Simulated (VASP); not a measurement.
# Cu2O (Cuprite): structure and properties in VASP, part 2 of 7

What structure and properties does PBEsol give Cu2O (Cuprite), and how near are they to the measured ones? The start is a cell from a database of measured crystal structures.

VASP 6.6.1, plane waves and PAW; the level of theory is named at each step.

So far. Step 2 (Full relaxation (PBEsol)): It ends with forces that vanish by symmetry and a pressure of -0.04 GPa. The volume lies -2.5 % from that of the database's start, which holds the thermal and zero-point expansion of its experiment. The relaxed cell has a = 4.233 Å (conventional setting).

### 3. Second relaxation

Level of this step: PBEsol; plane waves and PAW (Cu, O) (VASP).

A relaxation keeps the plane waves of the cell it began with, so it is repeated from the new cell, on a basis made for it.

INCAR

```
SYSTEM = Cu2O
PREC = Accurate
ENCUT = 520
EDIFF = 1E-06
NELM = 100
ISMEAR = 0
SIGMA = 0.05
LREAL = .FALSE.
ALGO = Normal
GGA = PS
NBANDS = 34
LASPH = .TRUE.
LORBIT = 11
LWAVE = .FALSE.
LCHARG = .FALSE.
KPAR = 4
IBRION = 2
NSW = 60
ISIF = 3
EDIFFG = -0.01
```

POSCAR

```
Cu2O
1.0
    4.2328119204      0.0000000000      0.0000000000
    0.0000000000      4.2328119204      0.0000000000
    0.0000000000      0.0000000000      4.2328119204
Cu O
4 2
Direct
    0.2500000000      0.2500000000      0.2500000000
    0.2500000000      0.7500000000      0.7500000000
    0.7500000000      0.7500000000      0.2500000000
    0.7500000000      0.2500000000      0.7500000000
    0.0000000000      0.0000000000      0.0000000000
    0.5000000000      0.5000000000      0.5000000000
```

KPOINTS

```
Automatic mesh
0
Gamma
5 5 5
0 0 0
```

The projector-augmented-wave data sets are Cu and O (PBE family, release 64).

Run with:

```
> mpirun -np 4 vasp_std
```

What it wrote:

```text
[banner, memory and clock lines left out]
running    4 mpi-ranks, on    1 nodes
 distrk:  each k-point on    1 cores,    4 groups
 distr:  one band on    1 cores,    1 groups

 POSCAR found type information on POSCAR CuO
 POSCAR found :  2 types and       6 ions
 [... a notice as in an earlier step ...]

 LDA part: xc-table for (Slater+PW92), standard interpolation
 POSCAR, INCAR and KPOINTS ok, starting setup
 FFT: planning ... GRIDC
 FFT: planning ... GRID_SOFT
 FFT: planning ... GRID
 WAVECAR not read
 entering main loop
       N       E                     dE             d eps       ncg     rms          rms(c)
DAV:   1     0.531202583583E+03    0.53120E+03   -0.25469E+04   680   0.262E+03
DAV:   2     0.539154265707E+02   -0.47729E+03   -0.46188E+03   682   0.476E+02
DAV:   3    -0.308615800787E+02   -0.84777E+02   -0.81674E+02   916   0.225E+02
DAV:   4    -0.362444596271E+02   -0.53829E+01   -0.53051E+01  1034   0.627E+01
DAV:   5    -0.362951071586E+02   -0.50648E-01   -0.50596E-01   928   0.809E+00    0.194E+01
DAV:   6    -0.338347310862E+02    0.24604E+01   -0.70712E+01   874   0.159E+02    0.134E+01
DAV:   7    -0.298963685391E+02    0.39384E+01   -0.16683E+01   870   0.100E+02    0.326E+00
DAV:   8    -0.300030186836E+02   -0.10665E+00   -0.21336E+00   946   0.959E+00    0.159E+00
DAV:   9    -0.299755382273E+02    0.27480E-01   -0.12483E-01   988   0.467E+00    0.833E-01
DAV:  10    -0.299647035778E+02    0.10835E-01   -0.63860E-02   968   0.463E+00    0.279E-01
DAV:  11    -0.299633582383E+02    0.13453E-02   -0.72360E-03  1080   0.111E+00    0.556E-02
DAV:  12    -0.299633313694E+02    0.26869E-04   -0.72949E-04   856   0.279E-01    0.298E-02
DAV:  13    -0.299633316085E+02   -0.23917E-06   -0.21037E-04   912   0.216E-01    0.146E-02
DAV:  14    -0.299633283629E+02    0.32456E-05   -0.21182E-05   894   0.997E-02    0.440E-03
DAV:  15    -0.299633281048E+02    0.25806E-06   -0.69944E-07   428   0.163E-02
   1 F= -.29963328E+02 E0= -.29963328E+02  d E =-.299633E+02
 curvature:   0.00 expect dE= 0.000E+00 dE for cont linesearch  0.000E+00
 trial: gam= 0.00000 g(F)=  0.255E-56 g(S)=  0.292E-04 ort = 0.000E+00 (trialstep = 0.100E+01)
 search vector abs. value=  0.292E-04
 reached required accuracy - stopping structural energy minimisation
```

It took 6.8 s on 4 MPI ranks of Intel Xeon 6975P-C (Granite Rapids), shared host; peak memory 0.71 GiB; 18 s of CPU time.

OUTCAR, selected parts (step 3):

```text
  LATTYP: Found a simple cubic cell.
 ALAT       =     4.2328119204

 Found     10 irreducible k-points:

   ENCUT  =  520.0 eV  38.22 Ry    6.18 a.u.   7.87  7.87  7.87*2*pi/ulx,y,z

   NELECT =      56.0000    total number of electrons

 E-fermi :   5.0447

 k-point     1 :       0.0000    0.0000    0.0000
  band No.  band energies     occupation
    ...
     24       3.2143      2.00000
     25       3.2143      2.00000
     26       4.8266      2.00000
     27       4.8266      2.00000
     28       4.8266      2.00000
     29       5.3757      0.00000
     30       5.9401      0.00000
     31       5.9401      0.00000
     32      12.8457      0.00000
     33      12.8457      0.00000
    ...

 k-point     2 :       0.2000    0.0000    0.0000
  band No.  band energies     occupation
    ...
     24       3.1906      2.00000
     25       3.1906      2.00000
     26       3.6953      2.00000
     27       4.7254      2.00000
     28       4.7254      2.00000
     29       5.7228      0.00000
     30       6.5720      0.00000
     31       7.1395      0.00000
     32      12.2667      0.00000
     33      12.4081      0.00000
    ...

  Total       -0.0348099     -0.0348099     -0.0348099      0.0000000     -0.0000000      0.0000000
  in kB       -0.7354039     -0.7354039     -0.7354039      0.0000000     -0.0000000      0.0000000
  external PRESSURE =      -0.7354039 kB  Pullay stress =       0.0000000 kB

  energy-cutoff  :      520.00
  volume of cell :       75.84
      direct lattice vectors                 reciprocal lattice vectors
     4.232811920  0.000000000  0.000000000     0.236249571  0.000000000  0.000000000
     0.000000000  4.232811920  0.000000000     0.000000000  0.236249571  0.000000000
     0.000000000  0.000000000  4.232811920     0.000000000  0.000000000  0.236249571

 POSITION                                       TOTAL-FORCE (eV/Angst)
 -----------------------------------------------------------------------------------
      1.05820      1.05820      1.05820        -0.000000      0.000000     -0.000000
      1.05820      3.17461      3.17461        -0.000000     -0.000000      0.000000
      3.17461      3.17461      1.05820         0.000000      0.000000     -0.000000
      3.17461      1.05820      3.17461        -0.000000      0.000000      0.000000
      0.00000      0.00000      0.00000         0.000000     -0.000000     -0.000000
      2.11641      2.11641      2.11641         0.000000     -0.000000     -0.000000
 -----------------------------------------------------------------------------------
    total drift:                               -0.000000      0.000000      0.000000

  FREE ENERGIE OF THE ION-ELECTRON SYSTEM (eV)
  ---------------------------------------------------
  free  energy   TOTEN  =       -29.9633281048 eV

  energy  without entropy=      -29.9633281048  energy(sigma->0) =      -29.96332810

 total charge
# of ion       s       p       d       tot
------------------------------------------
    1        0.435   0.344   9.224  10.003
    2        0.435   0.344   9.224  10.003
    3        0.435   0.344   9.224  10.003
    4        0.435   0.344   9.224  10.003
    5        1.539   3.477   0.000   5.016
    6        1.539   3.477   0.000   5.016
--------------------------------------------------
tot          4.818   8.331  36.895  50.043

[... 6 parts as in an earlier step ...]

[... 6 further parts left out ...]
```

CONTCAR:

```
Cu2O
   1.00000000000000
     4.2328119203999997    0.0000000000000000    0.0000000000000000
     0.0000000000000000    4.2328119203999997    0.0000000000000000
     0.0000000000000000    0.0000000000000000    4.2328119203999997
  Cu              O
     4     2
Direct
     0.2500000000000000    0.2500000000000000    0.2500000000000000
     0.2500000000000000    0.7500000000000000    0.7500000000000000
     0.7500000000000000    0.7500000000000000    0.2500000000000000
     0.7500000000000000    0.2500000000000000    0.7500000000000000
     0.0000000000000000    0.0000000000000000    0.0000000000000000
     0.5000000000000000    0.5000000000000000    0.5000000000000000
```

Little changed from the start: no atom moved by 0.005 Å and no cell edge by 0.1 %.

Numbers from this step:

* free energy (TOTEN): -29.96 eV
* Fermi energy: 5.045 eV
* pressure: -0.07354 GPa
* SCF cycles over all ionic steps: 15
* gap on the k-mesh: 0.5491 eV
* least direct gap on the k-mesh: 0.5491 eV

It ends with forces that vanish by symmetry and a pressure of -0.07 GPa. The volume moved by under 0.01 %: the run met its threshold at the first step.

### 4. Density, ELF and potential (PBEsol)

The relaxed cell gets a fresh self-consistent run, on a basis set for its own volume, to fix the density and to check the remaining stress.

INCAR: that of step 3 with these lines changed.

```diff
@@ -14,7 +14,5 @@
 LWAVE = .FALSE.
-LCHARG = .FALSE.
-KPAR = 4
-IBRION = 2
-NSW = 60
-ISIF = 3
-EDIFFG = -0.01
+LCHARG = .TRUE.
+ISIF = 2
+LELF = .TRUE.
+LVHAR = .TRUE.
```

POSCAR is that of step 3.

KPOINTS is that of step 3.

Run with:

```
> mpirun -np 4 vasp_std
```

What it wrote:

```text
[banner, memory and clock lines left out]
running    4 mpi-ranks, on    1 nodes
 distrk:  each k-point on    4 cores,    1 groups
 distr:  one band on    1 cores,    4 groups

 POSCAR found type information on POSCAR CuO
 POSCAR found :  2 types and       6 ions
 [... a notice as in an earlier step ...]

 LDA part: xc-table for (Slater+PW92), standard interpolation
|                                                                             |
|           W    W    AA    RRRRR   N    N  II  N    N   GGGG   !!!           |
|           W    W   A  A   R    R  NN   N  II  NN   N  G    G  !!!           |
|           W    W  A    A  R    R  N N  N  II  N N  N  G       !!!           |
|           W WW W  AAAAAA  RRRRR   N  N N  II  N  N N  G  GGG   !            |
|           WW  WW  A    A  R   R   N   NN  II  N   NN  G    G                |
|           W    W  A    A  R    R  N    N  II  N    N   GGGG   !!!           |
|                                                                             |
|     The number of bands has been changed from the values supplied in        |
|     The orbitals not found in the WAVECAR file will be initialized with     |
|     random numbers, which is usually adequate. For correlated               |
|     calculations, however, you should redo the groundstate calculation.     |
|     I found NBANDS = 34. Now, NBANDS = 36.                                  |
|                                                                             |

 POSCAR, INCAR and KPOINTS ok, starting setup
 FFT: planning ... GRIDC
 FFT: planning ... GRID_SOFT
 FFT: planning ... GRID
 WAVECAR not read
 entering main loop
       N       E                     dE             d eps       ncg     rms          rms(c)
DAV:   1     0.537355019989E+03    0.53736E+03   -0.25093E+04   720   0.246E+03
DAV:   2     0.572312930566E+02   -0.48012E+03   -0.45955E+03   720   0.462E+02
DAV:   3    -0.306686367770E+02   -0.87900E+02   -0.83733E+02   964   0.219E+02
DAV:   4    -0.362447270244E+02   -0.55761E+01   -0.55028E+01  1092   0.604E+01
DAV:   5    -0.362952161733E+02   -0.50489E-01   -0.50454E-01  1008   0.772E+00    0.194E+01
DAV:   6    -0.338378542070E+02    0.24574E+01   -0.63097E+01   916   0.150E+02    0.134E+01
DAV:   7    -0.299122722342E+02    0.39256E+01   -0.15549E+01   936   0.952E+01    0.317E+00
DAV:   8    -0.300012213829E+02   -0.88949E-01   -0.18784E+00   952   0.858E+00    0.158E+00
DAV:   9    -0.299753567877E+02    0.25865E-01   -0.11443E-01  1004   0.438E+00    0.831E-01
DAV:  10    -0.299644644364E+02    0.10892E-01   -0.58034E-02  1004   0.431E+00    0.260E-01
DAV:  11    -0.299633546118E+02    0.11098E-02   -0.56230E-03  1080   0.979E-01    0.530E-02
DAV:  12    -0.299633313217E+02    0.23290E-04   -0.63743E-04   900   0.261E-01    0.294E-02
DAV:  13    -0.299633319944E+02   -0.67266E-06   -0.17640E-04   952   0.218E-01    0.147E-02
DAV:  14    -0.299633281751E+02    0.38192E-05   -0.21766E-05   976   0.103E-01    0.323E-03
DAV:  15    -0.299633280535E+02    0.12168E-06   -0.99413E-07   460   0.164E-02
   1 F= -.29963328E+02 E0= -.29963328E+02  d E =-.578185E-15
```

Run time: 6.2 s. Hardware: 4 MPI ranks; peak memory 0.49 GiB; 16 s of CPU time.

Parts of OUTCAR (step 4):

```text
 Found     10 irreducible k-points:

   k-points           NKPTS =     10   k-points in BZ     NKDIM =     10   number of bands    NBANDS=     36

   NELECT =      56.0000    total number of electrons

 E-fermi :   5.0902

 k-point     2 :       0.2000    0.0000    0.0000
  band No.  band energies     occupation
    ...
     24       3.1906      2.00000
     25       3.1906      2.00000
     26       3.6953      2.00000
     27       4.7254      2.00000
     28       4.7254      2.00000
     29       5.7228      0.00000
     30       6.5720      0.00000
     31       7.1395      0.00000
     32      12.2667      0.00000
     33      12.4072      0.00000
    ...

 k-point     3 :       0.4000    0.0000    0.0000
  band No.  band energies     occupation
    ...
     24       3.1014      2.00000
     25       3.5073      2.00000
     26       3.5073      2.00000
     27       4.4796      2.00000
     28       4.4796      2.00000
     29       6.6121      0.00000
     30       7.4896      0.00000
     31       8.0582      0.00000
     32      10.0558      0.00000
     33      12.3629      0.00000
    ...

  Total       -0.0366633     -0.0366633     -0.0366633      0.0000000      0.0000000      0.0000000
  in kB       -0.7745598     -0.7745598     -0.7745598      0.0000000      0.0000000      0.0000000
  external PRESSURE =      -0.7745598 kB  Pullay stress =       0.0000000 kB

 POSITION                                       TOTAL-FORCE (eV/Angst)
 -----------------------------------------------------------------------------------
      1.05820      1.05820      1.05820        -0.000000      0.000000      0.000000
      1.05820      3.17461      3.17461        -0.000000      0.000000     -0.000000
      3.17461      3.17461      1.05820         0.000000     -0.000000      0.000000
      3.17461      1.05820      3.17461        -0.000000      0.000000     -0.000000
      0.00000      0.00000      0.00000         0.000000     -0.000000     -0.000000
      2.11641      2.11641      2.11641         0.000000     -0.000000     -0.000000
 -----------------------------------------------------------------------------------
    total drift:                               -0.000000      0.000000      0.000000

  FREE ENERGIE OF THE ION-ELECTRON SYSTEM (eV)
  ---------------------------------------------------
  free  energy   TOTEN  =       -29.9633280535 eV

  energy  without entropy=      -29.9633280535  energy(sigma->0) =      -29.96332805

 total charge
# of ion       s       p       d       tot
------------------------------------------
    1        0.435   0.344   9.224  10.003
    2        0.435   0.344   9.224  10.003
    3        0.435   0.344   9.224  10.003
    4        0.435   0.344   9.224  10.003
    5        1.539   3.478   0.000   5.016
    6        1.539   3.478   0.000   5.016
--------------------------------------------------
tot          4.818   8.331  36.895  50.043

[... 9 parts as in an earlier step ...]

[... 4 further parts left out ...]
```

Numbers from this step:

```yaml
scf_cycles: 15
bands: 36
fermi_energy: 5.090 eV
pressure: -0.07746 GPa
```

Valence electrons inside each PAW sphere by angular momentum. Sphere charges, by row:

| atom | s (e) | p (e) | d (e) | tot (e) |
| --- | --- | --- | --- | --- |
| Cu1 | 0.435 | 0.344 | 9.224 | 10 |
| Cu2 | 0.435 | 0.344 | 9.224 | 10 |
| Cu3 | 0.435 | 0.344 | 9.224 | 10 |
| Cu4 | 0.435 | 0.344 | 9.224 | 10 |
| O5 | 1.539 | 3.478 | 0 | 5.016 |
| O6 | 1.539 | 3.478 | 0 | 5.016 |

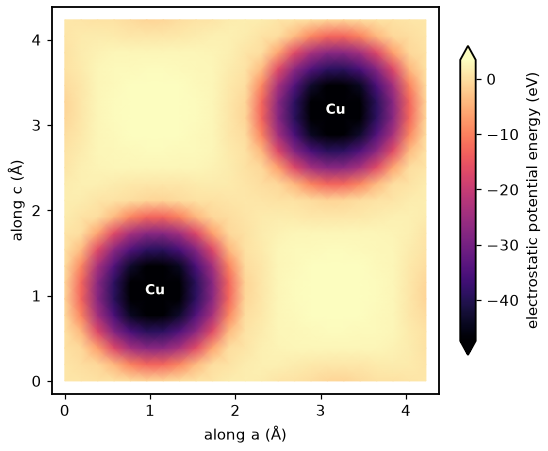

Electrostatic potential energy in the ac plane at fractional y = 0.250, with atoms of Cu within 0.2 Å of it. With pseudopotentials it is smooth inside the atoms' cores, unlike the true potential.

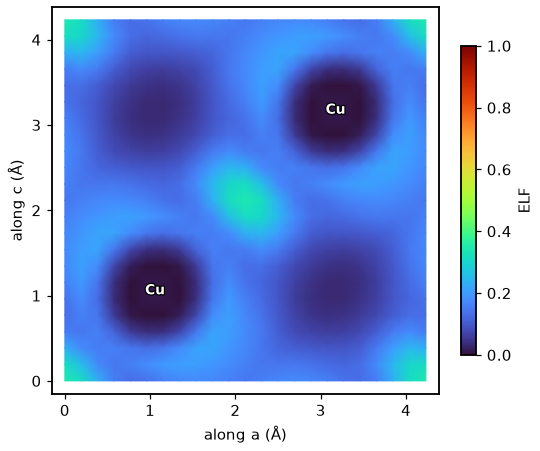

ELF in the ac plane at fractional y = 0.250, with atoms of Cu within 0.2 Å of it. It is the smooth field of the valence electrons, not physical close to the nuclei.

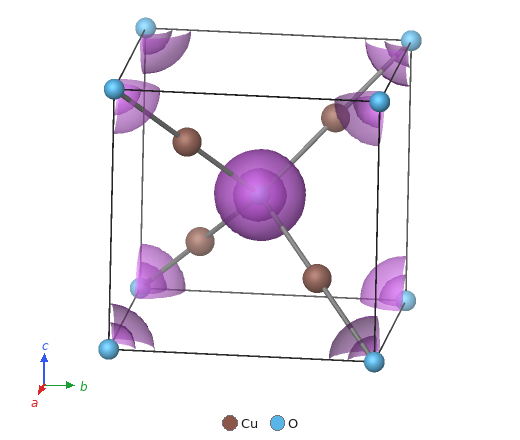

Surface of ELF = 0.76. Bonds to atoms that aren't drawn are left out.

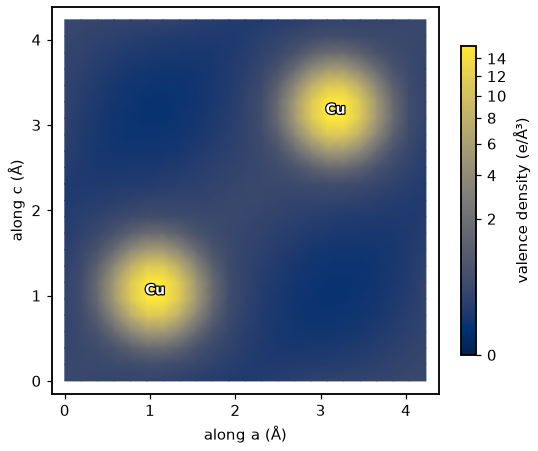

Valence density in the ac plane at fractional y = 0.250, with atoms of Cu within 0.2 Å of it. It is the smooth field of the valence electrons, not physical close to the nuclei. The colour scale is stretched toward low values.

In this run the pressure is -0.08 GPa, small enough to go on.

(Continued in part 3 of 7.)

[Lines on the potential files, build, host, timing and source positions are cut from VASP's logs without a mark.]

[Logs are printed without paths, hosts, clocks, repeated set-up lines and the standing remarks that a program may print on its own settings, such as how far it seeks lower states.]

[Hosts, paths, dates, database ids (printed as entryN), source tags and the programs' standing remarks are cut or masked in the printed files.]

[A measured line is paired with the nearest computed mode of its activity, which favours agreement.]

[In band tables of VASP the shares of atoms and orbitals are scaled to a sum of 1 inside the atoms' spheres.]
